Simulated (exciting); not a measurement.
# X-ray absorption near the F K edge of LiF: the core exciton

LiF, hexagonal, space group P6₃mc (No. 186); a = 3.061 Å and c = 4.807 Å. The absorbing F atom has four Li at 1.85 to 1.86 Å as nearest neighbours. The F K edge comes from the Bethe–Salpeter equation on LDA bands in exciting, an all-electron program, with 16 empty bands on 5 × 5 × 3 k-points and a Lorentzian half width of 0.45 eV. One curve leaves out the interaction between the excited electron and the core hole.

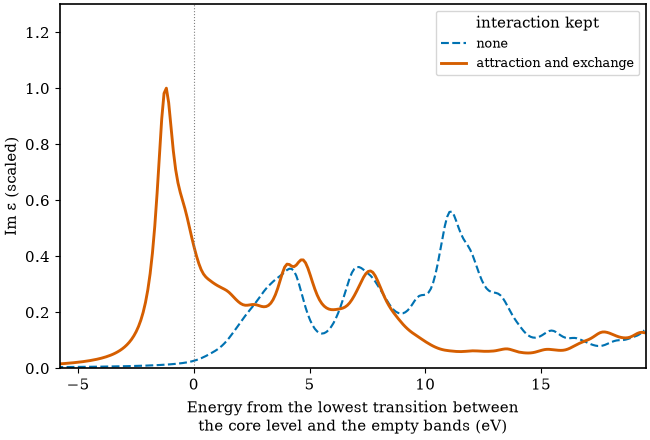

In the range drawn the curve without any interaction is highest at 11.1 eV, the one with the full interaction at −1.2 eV. Of the absorption drawn, the part below 3 eV rises from 10 to 48 %: the attraction between the electron and the hole moves weight down. The maximum at −1.2 eV lies under the onset: there the electron is bound to the core hole. On 75 k-points such energies aren't converged. Leaving out the exchange part of the interaction changes the curve by at most 6 % of its height. Fine structure above the first lines is partly a ripple of the mesh. Absolute edge energies aren't given, since Kohn–Sham levels miss them by far. This is not the usual form of LiF, which has the space group Fm3̄m.

Values given without a source come from calculations.

Wall times in the study that this comes from, which may hold more runs than are used here (exciting, LDA, LAPW, LiF, 4 atoms), on shared hosts:

| run | k-mesh | empty bands | hardware | runs | wall time |
| --- | --- | --- | --- | --- | --- |
| SCF | 6×6×3 | – | 4 MPI ranks of Intel Xeon Platinum 8375C at 2.90GHz (Ice Lake) | 2 | 18 to 20 s each |
| core-level BSE | 5×5×3 | 16 | 4 MPI ranks of Intel Xeon Platinum 8375C at 2.90GHz (Ice Lake) | 1 | 6.6 min |
| independent-particle core spectrum, from stored matrix elements | 5×5×3 | 16 | 4 threads of Intel Xeon Platinum 8375C at 2.90GHz (Ice Lake) | 1 | 1.5 s |
| core-level BSE without exchange, from stored matrix elements | 5×5×3 | 16 | 4 threads of Intel Xeon Platinum 8375C at 2.90GHz (Ice Lake) | 1 | 10 s |

Each time is that of one step. Some steps read the files of earlier runs, which need not all be listed here.
